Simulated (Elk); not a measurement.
# LiBr: ε₂ on two meshes of k-points

LiBr in the cubic space group Fm3̄m; a = 5.501 Å. Two runs with PBE in Elk differ in the mesh of k-points alone. The plot shows ε₂, with Lorentzian lines of 0.30 eV full width.

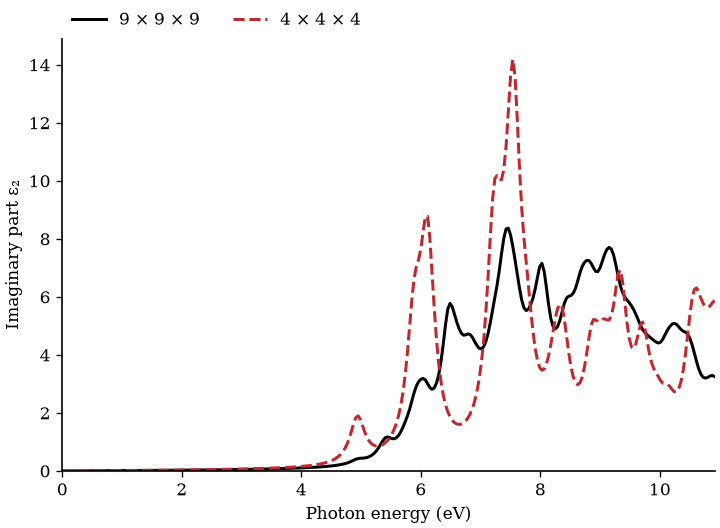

The two curves differ by up to 45 % of the tallest peak. The coarse mesh has peaks at 6.1 and 7.5 eV where the fine one gives less than two thirds of the height. With few points each transition shows as a line of its own, so such peaks belong largely to the sampling, not to the crystal. The finer curve still shows ripples too, so it isn't settled either. The dielectric constant ε∞ changes as well, from 3.92 to 3.73.

Unless a measurement is named, the values are calculated.

Measured cost of this study's runs, whether or not they are used above (Elk, PBE, LAPW, LiBr, 2 atoms), all on 4 threads of Arm Neoverse N1, shared host:

| run | k-mesh | wall time |
| --- | --- | --- |
| SCF | 9×9×9 | 11 s |
| independent-particle spectrum | 9×9×9 | 1.5 s |
| SCF | 4×4×4 | 5.6 s |
| independent-particle spectrum | 4×4×4 | 0.35 s |

Each time is that of one step. Some steps read the files of earlier runs, which need not all be listed here.
